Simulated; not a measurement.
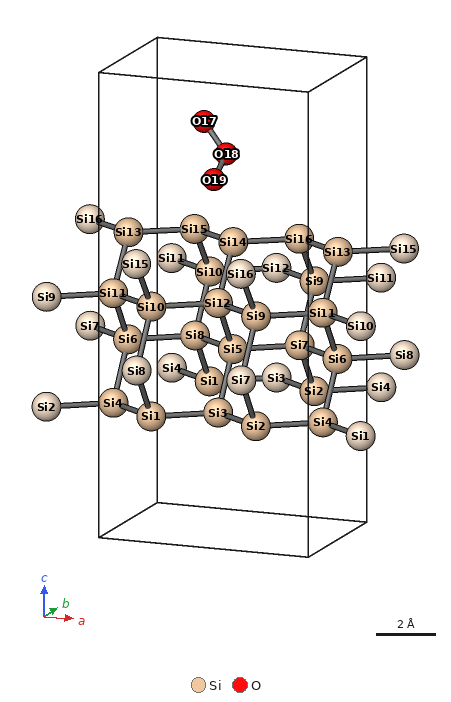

*The structure as given in the input (ball-and-stick view of the cell of the calculation, with the vacuum cut short, seen slightly off an axis; neighbours outside the cell are drawn fainter; atoms are numbered from 1 in the order of the input). An atom can appear more than once, as a periodic image.*

# Si16O3: geometry relaxation (part 1 of 4)

System: Si16O3 (slab, 19 atoms in the cell).
Method: DFT PBE+D3(BJ), scalar-relativistic, plane waves, PAW, no spin polarisation.

The structure derives from an entry of the Crystallography Open Database. The input holds or restrains some coordinates. It belongs to a series of runs on one base structure; here: 1 O3 a cell, tilted, over a bridge Si-Si site. Figures and captions count atoms from 1; the log counts them from 0 in places.

**The input**
```yaml
crystal:
  lattice:
    - [7.6671877208, 0.0, 0.0]
    - [0.0, 5.42152043, 0.0]
    - [0.0, 0.0, 25.4333907906]
  atoms:
    - { symbol: Si, position: [0.25, 0.0, 0.3145471269] }
    - { symbol: Si, position: [0.75, 0.0, 0.3145471269] }
    - { symbol: Si, position: [0.5, 0.25, 0.3145471269] }
    - { symbol: Si, position: [0.0, 0.25, 0.3145471269] }
    - { symbol: Si, position: [0.5, 0.5, 0.3899124978] }
    - { symbol: Si, position: [0.0, 0.5, 0.3899124978] }
    - { symbol: Si, position: [0.75, 0.75, 0.3899124978] }
    - { symbol: Si, position: [0.25, 0.75, 0.3899124978] }
    - { symbol: Si, position: [0.75, 0.0036677789, 0.4657796535] }
    - { symbol: Si, position: [0.25, 0.0036677789, 0.4657796535] }
    - { symbol: Si, position: [0.0, 0.2463322211, 0.4657796535] }
    - { symbol: Si, position: [0.5, 0.2463322211, 0.4657796535] }
    - { symbol: Si, position: [0.0, 0.5080634466, 0.5370880443] }
    - { symbol: Si, position: [0.5, 0.5080634466, 0.5370880443] }
    - { symbol: Si, position: [0.25, 0.7419365534, 0.5370880443] }
    - { symbol: Si, position: [0.75, 0.7419365534, 0.5370880443] }
    - { symbol: O, position: [0.2647058454, 0.8512699197, 0.6803249422] }
    - { symbol: O, position: [0.3801515422, 0.816359439, 0.6404128436] }
    - { symbol: O, position: [0.375, 0.625, 0.6141520904] }
basis:
  ecutwfc: 420
kpoints:
  mp_grid: { grid: [2, 3, 1] }
hamiltonian:
  xc: pbe
  dispersion: d3bj
scf:
  occupations: { method: gaussian, width: 0.05 }
output:
  forces: true
  eigenvalues: true
  write_density: true
  write_potential: true
  elf: true
  volumetric_format: npy
relax:
  adjacent_minimum: "off"
  f_tol: 0.04
  max_steps: 100
  constraints: [{ sites: [0, 1, 2, 3, 4, 5, 6, 7] }]
efield:
  axis: 3
  dipole_correction: true
  ramp_width: 0.04
```

Launch command:
```bash
dft run input.yaml --threads 2 --pin off --max-ram 5120MiB --backend cpu --events-out ev --progress --plain --runs-dir out
```

**The program's output**
```
Engine: dft, x86_64-unknown-linux-gnu
Pseudopotentials: kind: paw
Pseudopotential: Si, paw, valence charge 4, recommended cutoff 420 eV (normal), Si.paw
Pseudopotential: O, paw, valence charge 6, recommended cutoff 420 eV (normal), O.paw
Functional definition: PBE
  parameter kappa = 0.804
  parameter beta = 0.06672455060314922
  exchange = pbe_x(kappa = kappa, mu = beta*pi^2/3)
  correlation = pbe_c(beta = beta)
Crystal: 19 atoms, lattice volume = 1057.210 Å³
Basis set: ecut = 420 eV, 20615 PW (Γ), exchange–correlation on 108×80×360 points (8 copies of the dense FFT grid, shifted against one another)
Bands: 60, of which v1, the nominal top of the filled ones, is band 41 counted from 1 (40 counted from 0)
Symmetry: 1 space group operations
Space group: P1 (ITA 1), of the structure as read, at distance tolerance 1.0e-4 Å
k-points: 4 of 6 (time reversal used)
Non-local potential: Si, projectors of the file, l = 0: 2, l = 1: 2, l = 2: 2
Non-local potential: O, projectors of the file, l = 0: 2, l = 1: 2, l = 2: 1
PAW form: soft (Blöchl's): semilocal exchange-correlation on the pseudo side does not see the compensation charge
PAW one-centre angular grid: Si, 110 points (default); XC on 64 Gauss nodes
PAW one-centre angular grid: O, 110 points (default); XC on 64 Gauss nodes
Initial density: superposition of atomic densities (neutral atoms: chi_scale 0, normalization atom), corrected by the library's trained network
Initial wavefunctions: pseudopotential atomic-orbital guess
Functional: x = pbe(κ = 0.804, μ = 0.2195149727645171), c = pbe(β = 0.06672455060314922)
SCF iter   1: F=—  HF=-11861.706138 eV  |F-HF|=—  |Δ(HF+E_count)|=         —  Δρ=1.54e-2  dr2=7.08e0  ethr=1.77e-3  p=-0.253 e·Å  D=-4.33e-2 V/Å  ΔV_dip=1.10 eV  dr2_dipole=2.08e0  V_vac-E_F(+/−)=6.02/4.92 eV  ⟨swp⟩=7.8  Hψ=1280  notcnv=0  defer=21
efield: sawtooth ramp at fractional position 0.9774 (placed from the atoms, in the widest stretch of the axis that holds none; the zero of the levels goes with the place), width 0.0400; the density the first Hamiltonian is built on has a dipole p = -0.253 e·Å; the dipole correction subtracts the counter field D = -4.33e-2 V/Å, which shifts the + side's vacuum level by +1.10 eV against the − side's; the planar-averaged density in the ramp window peaks in size at 3.3e-6 e/Å³
preconditioner: auto → LDOS  [insulator: Δε(μ)=0.076 eV  Ē_g=7.711 eV  σ=0.050 eV  W_gap=0.58  n_scr=108 (ndim 8)  ℏωp=10.1 eV  f_vac=0.572  D(μ)=13.41/eV (n_scr^D=68)  ε∞_Penn≈2.7  β→1.0]
SCF iter   2: F=—  HF=-11861.373602 eV  |F-HF|=—  |Δ(HF+E_count)|=   3.33e-1  Δρ=1.31e-2  dr2=4.44e0  ethr=1.77e-3  p=-0.393 e·Å  D=-6.72e-2 V/Å  ΔV_dip=1.71 eV  dr2_dipole=1.70e0  V_vac-E_F(+/−)=6.53/4.82 eV  ⟨swp⟩=2.0  Hψ=320  notcnv=0  defer=44
SCF iter   3: F=—  HF=-11861.423271 eV  |F-HF|=—  |Δ(HF+E_count)|=   4.97e-2  Δρ=4.45e-3  dr2=4.46e-1  ethr=1.77e-3  p=-0.345 e·Å  D=-5.91e-2 V/Å  ΔV_dip=1.50 eV  dr2_dipole=1.14e-1  V_vac-E_F(+/−)=6.36/4.86 eV  ⟨swp⟩=2.0  Hψ=247  notcnv=0  defer=37
SCF iter   4: F=—  HF=-11861.420983 eV  |F-HF|=—  |Δ(HF+E_count)|=   2.29e-3  Δρ=1.25e-3  dr2=2.05e-2  ethr=5.44e-4  p=-0.336 e·Å  D=-5.74e-2 V/Å  ΔV_dip=1.46 eV  dr2_dipole=5.22e-3  V_vac-E_F(+/−)=6.32/4.86 eV  ⟨swp⟩=2.0  Hψ=242  notcnv=0  defer=49
SCF iter   5: F=—  HF=-11861.423400 eV  |F-HF|=—  |Δ(HF+E_count)|=   2.42e-3  Δρ=6.91e-4  dr2=5.24e-3  ethr=2.49e-5  p=-0.345 e·Å  D=-5.90e-2 V/Å  ΔV_dip=1.50 eV  dr2_dipole=1.42e-4  V_vac-E_F(+/−)=6.35/4.85 eV  ⟨swp⟩=2.2  Hψ=250  notcnv=0  defer=53
SCF iter   6: F=—  HF=-11861.424416 eV  |F-HF|=—  |Δ(HF+E_count)|=   1.02e-3  Δρ=3.71e-4  dr2=1.15e-3  ethr=6.40e-6  p=-0.347 e·Å  D=-5.93e-2 V/Å  ΔV_dip=1.51 eV  dr2_dipole=7.91e-6  V_vac-E_F(+/−)=6.36/4.85 eV  ⟨swp⟩=2.0  Hψ=284  notcnv=0  defer=53
SCF iter   7: F=—  HF=-11861.425248 eV  |F-HF|=—  |Δ(HF+E_count)|=   8.33e-4  Δρ=2.29e-4  dr2=4.40e-4  ethr=1.40e-6  p=-0.346 e·Å  D=-5.93e-2 V/Å  ΔV_dip=1.51 eV  dr2_dipole=1.48e-5  V_vac-E_F(+/−)=6.36/4.85 eV  ⟨swp⟩=2.5  Hψ=290  notcnv=0  defer=53
SCF iter   8: F=—  HF=-11861.425624 eV  |F-HF|=—  |Δ(HF+E_count)|=   3.76e-4  Δρ=9.86e-5  dr2=9.46e-5  ethr=5.37e-7  p=-0.347 e·Å  D=-5.94e-2 V/Å  ΔV_dip=1.51 eV  dr2_dipole=1.92e-6  V_vac-E_F(+/−)=6.36/4.85 eV  ⟨swp⟩=2.5  Hψ=340  notcnv=0  defer=53
SCF iter   9: F=-11861.425683 eV  HF=-11861.425704 eV  |F-HF|=2.13e-5  |Δ(HF+E_count)|=   8.04e-5  Δρ=3.36e-5  dr2=2.58e-5  ethr=4.88e-8  p=-0.347 e·Å  D=-5.94e-2 V/Å  ΔV_dip=1.51 eV  dr2_dipole=8.64e-6  V_vac-E_F(+/−)=6.36/4.85 eV  ⟨swp⟩=28.2  Hψ=3211  notcnv=0
WARN: dispersion: an atom stands within reach of a switch of its C6 between two reference coordination numbers of its element: through that C6 alone, e_disp changes by 0.025 eV or more while the distances to its neighbours run over a stretch of 0.05 Å that contains this geometry (sites counted from 0 in the run's list of atoms or, in a supercell that it derives, in that cell's: here a list of 19) — site 14 (Si): coordination number 3.464 (about 3.31 to 3.62 with every neighbour 0.05 Å farther or nearer), switch near 3.404 between the references 3.868 (weight 0.61) and 2.941 (weight 0.39), e_disp changing by some 0.03 eV. This is how the published method behaves, and the energy and the forces stay consistent. Where you compare this geometry's total energy with another's, compare their components.e_disp too, and, where the geometries are yours to choose, keep both on one side of the switch, which a site's coordination number tells: a relaxation that ends in reach of it can search the other side under relax.adjacent_minimum: search, except where no move that the cell, the constraints and the symmetry allow carries the atom there
SCF 1 converged in 9 iterations: F = -11861.425683 eV  dr2 = 2.58e-5
  greatest PAW one-centre occupation: 0.884 electrons in one spin orbital (limit 2), on the O atom at site 16 (counted from 0), in its partial waves of l = 0
relax step   1: F+E_penalty+E_count = -11861.42568306 eV  Δ(F+E_penalty+E_count) = +0.000e0 eV  max|allowed force component| = 5.243e0 eV/Å  Δτ_max = 0.0000 Å  (9 SCF iters, dr2 threshold 4.00e-5 eV, accepted)
Initial density: handed on by an earlier stage of this run
Initial wavefunctions: those handed on with the density
iter 1 solved again at ethr=9.49e-4 eV; its pass at ethr=3.10e-3 eV (dr2=7.78e-1 eV) is discarded
SCF iter   1: F=—  HF=-11862.209866 eV  |F-HF|=—  |Δ(HF+E_count)|=         —  Δρ=1.09e-2  dr2=8.48e-1  ethr=9.49e-4  p=-0.347 e·Å  D=-5.94e-2 V/Å  ΔV_dip=1.51 eV  dr2_dipole=2.18e-1  V_vac-E_F(+/−)=6.38/4.86 eV  ⟨swp⟩=1.0  Hψ=914  notcnv=0  defer=35
efield: sawtooth ramp at fractional position 0.9774 (handed on by an earlier solve), width 0.0400; the density the first Hamiltonian is built on has a dipole p = -0.347 e·Å; the dipole correction subtracts the counter field D = -5.94e-2 V/Å, which shifts the + side's vacuum level by +1.51 eV against the − side's; the planar-averaged density in the ramp window peaks in size at 3.3e-7 e/Å³
eigensolver tolerance schedule calibrated: the retry pair's looser diagonalisation under-reported the residual by θ = 0.08 (0.16/decade); ethr = c·dr2/N_el runs at the constant in force after the calibration composes with the one it found (an armed cap, an earlier calibration), c = 3.8e-2
preconditioner: auto → LDOS  [metal: Δε(μ)=0.049 eV  Ē_g=7.634 eV  σ=0.050 eV  W_gap=0.45  n_scr=108 (ndim 8)  ℏωp=10.1 eV  f_vac=0.573  D(μ)=15.35/eV (n_scr^D=80)  β→1.0]
SCF iter   2: F=—  HF=-11862.110477 eV  |F-HF|=—  |Δ(HF+E_count)|=   9.94e-2  Δρ=4.25e-3  dr2=1.51e-1  ethr=3.96e-4  p=-0.374 e·Å  D=-6.40e-2 V/Å  ΔV_dip=1.63 eV  dr2_dipole=3.87e-2  V_vac-E_F(+/−)=6.45/4.83 eV  ⟨swp⟩=2.8  Hψ=376  notcnv=0  defer=40
SCF iter   3: F=—  HF=-11862.110178 eV  |F-HF|=—  |Δ(HF+E_count)|=   2.99e-4  Δρ=1.01e-3  dr2=1.03e-2  ethr=7.06e-5  p=-0.369 e·Å  D=-6.31e-2 V/Å  ΔV_dip=1.61 eV  dr2_dipole=7.25e-4  V_vac-E_F(+/−)=6.45/4.84 eV  ⟨swp⟩=2.2  Hψ=440  notcnv=0  defer=52
SCF iter   4: F=—  HF=-11862.112227 eV  |F-HF|=—  |Δ(HF+E_count)|=   2.05e-3  Δρ=6.39e-4  dr2=6.68e-3  ethr=4.81e-6  p=-0.373 e·Å  D=-6.39e-2 V/Å  ΔV_dip=1.62 eV  dr2_dipole=1.47e-3  V_vac-E_F(+/−)=6.46/4.84 eV  ⟨swp⟩=2.0  Hψ=369  notcnv=0  defer=52
SCF iter   5: F=—  HF=-11862.112660 eV  |F-HF|=—  |Δ(HF+E_count)|=   4.33e-4  Δρ=4.65e-4  dr2=1.70e-3  ethr=3.12e-6  p=-0.374 e·Å  D=-6.39e-2 V/Å  ΔV_dip=1.63 eV  dr2_dipole=6.22e-5  V_vac-E_F(+/−)=6.47/4.84 eV  ⟨swp⟩=2.8  Hψ=350  notcnv=0  defer=52
SCF iter   6: F=—  HF=-11862.112809 eV  |F-HF|=—  |Δ(HF+E_count)|=   1.49e-4  Δρ=2.63e-4  dr2=6.90e-4  ethr=7.93e-7  p=-0.374 e·Å  D=-6.40e-2 V/Å  ΔV_dip=1.63 eV  dr2_dipole=3.18e-5  V_vac-E_F(+/−)=6.47/4.84 eV  ⟨swp⟩=2.2  Hψ=361  notcnv=0  defer=52
SCF iter   7: F=—  HF=-11862.113098 eV  |F-HF|=—  |Δ(HF+E_count)|=   2.89e-4  Δρ=1.69e-4  dr2=3.61e-4  ethr=3.23e-7  p=-0.374 e·Å  D=-6.41e-2 V/Å  ΔV_dip=1.63 eV  dr2_dipole=4.47e-5  V_vac-E_F(+/−)=6.47/4.84 eV  ⟨swp⟩=2.2  Hψ=361  notcnv=0  defer=52
SCF iter   8: F=-11862.113203 eV  HF=-11862.113195 eV  |F-HF|=8.37e-6  |Δ(HF+E_count)|=   9.75e-5  Δρ=8.13e-5  dr2=9.64e-5  ethr=4.67e-8  p=-0.375 e·Å  D=-6.41e-2 V/Å  ΔV_dip=1.63 eV  dr2_dipole=1.96e-5  V_vac-E_F(+/−)=6.47/4.84 eV  ⟨swp⟩=25.5  Hψ=2891  notcnv=0
WARN: dispersion: an atom stands within reach of a switch of its C6 between two reference coordination numbers of its element: through that C6 alone, e_disp changes by 0.025 eV or more while the distances to its neighbours run over a stretch of 0.05 Å that contains this geometry (sites counted from 0 in the run's list of atoms or, in a supercell that it derives, in that cell's: here a list of 19) — site 14 (Si): coordination number 3.451 (about 3.31 to 3.60 with every neighbour 0.05 Å farther or nearer), switch near 3.404 between the references 3.868 (weight 0.59) and 2.941 (weight 0.41), e_disp changing by some 0.03 eV. This is how the published method behaves, and the energy and the forces stay consistent. Where you compare this geometry's total energy with another's, compare their components.e_disp too, and, where the geometries are yours to choose, keep both on one side of the switch, which a site's coordination number tells: a relaxation that ends in reach of it can search the other side under relax.adjacent_minimum: search, except where no move that the cell, the constraints and the symmetry allow carries the atom there
SCF 2 converged in 8 iterations: F = -11862.113203 eV  dr2 = 9.64e-5
[... from here on the iterations of each SCF are left out, up to the last one ...]
relax step   2: F+E_penalty+E_count = -11862.11320340 eV  Δ(F+E_penalty+E_count) = -6.875e-1 eV  max|allowed force component| = 3.091e0 eV/Å  Δτ_max = 0.1947 Å  (8 SCF iters, dr2 threshold 1.00e-4 eV, accepted)
[... from here on the SCF iterations and repeated set-up lines of each step are left out, up to the last step ...]
SCF 3 converged in 8 iterations: F = -11862.386733 eV  dr2 = 4.24e-5
relax step   3: F+E_penalty+E_count = -11862.38673311 eV  Δ(F+E_penalty+E_count) = -2.735e-1 eV  max|allowed force component| = 2.460e0 eV/Å  Δτ_max = 0.1947 Å  (8 SCF iters, dr2 threshold 1.00e-4 eV, accepted)
SCF 4 converged in 11 iterations: F = -11862.602854 eV  dr2 = 1.63e-5
relax step   4: F+E_penalty+E_count = -11862.60285448 eV  Δ(F+E_penalty+E_count) = -2.161e-1 eV  max|allowed force component| = 2.269e0 eV/Å  Δτ_max = 0.1928 Å  (11 SCF iters, dr2 threshold 1.00e-4 eV, accepted)
SCF 5 converged in 12 iterations: F = -11863.070183 eV  dr2 = 2.73e-5
relax step   5: F+E_penalty+E_count = -11863.07018257 eV  Δ(F+E_penalty+E_count) = -4.673e-1 eV  max|allowed force component| = 2.441e0 eV/Å  Δτ_max = 0.1968 Å  (12 SCF iters, dr2 threshold 1.00e-4 eV, accepted)
SCF 6 converged in 13 iterations: F = -11863.461419 eV  dr2 = 1.77e-5
relax step   6: F+E_penalty+E_count = -11863.46141865 eV  Δ(F+E_penalty+E_count) = -3.912e-1 eV  max|allowed force component| = 2.365e0 eV/Å  Δτ_max = 0.1947 Å  (13 SCF iters, dr2 threshold 1.00e-4 eV, accepted)
SCF 7 converged in 13 iterations: F = -11863.986515 eV  dr2 = 4.68e-5
relax step   7: F+E_penalty+E_count = -11863.98651487 eV  Δ(F+E_penalty+E_count) = -5.251e-1 eV  max|allowed force component| = 1.897e0 eV/Å  Δτ_max = 0.1995 Å  (13 SCF iters, dr2 threshold 1.00e-4 eV, accepted)
SCF 8 converged in 14 iterations: F = -11864.520408 eV  dr2 = 3.68e-5
relax step   8: F+E_penalty+E_count = -11864.52040755 eV  Δ(F+E_penalty+E_count) = -5.339e-1 eV  max|allowed force component| = 1.354e0 eV/Å  Δτ_max = 0.1973 Å  (14 SCF iters, dr2 threshold 1.00e-4 eV, accepted)
SCF 9 converged in 14 iterations: F = -11865.094079 eV  dr2 = 5.63e-5
relax step   9: F+E_penalty+E_count = -11865.09407926 eV  Δ(F+E_penalty+E_count) = -5.737e-1 eV  max|allowed force component| = 8.606e-1 eV/Å  Δτ_max = 0.2000 Å  (14 SCF iters, dr2 threshold 1.00e-4 eV, accepted)
SCF 10 converged in 16 iterations: F = -11865.284896 eV  dr2 = 1.33e-5
```

The PBE+D3(BJ) relaxation behind this (19 atoms in its input) took 15 min on 2 threads of AMD EPYC 7R43 (Zen 3), with a peak memory of 1.2 GiB. The host was shared, so the time is rough. The program was a development build.
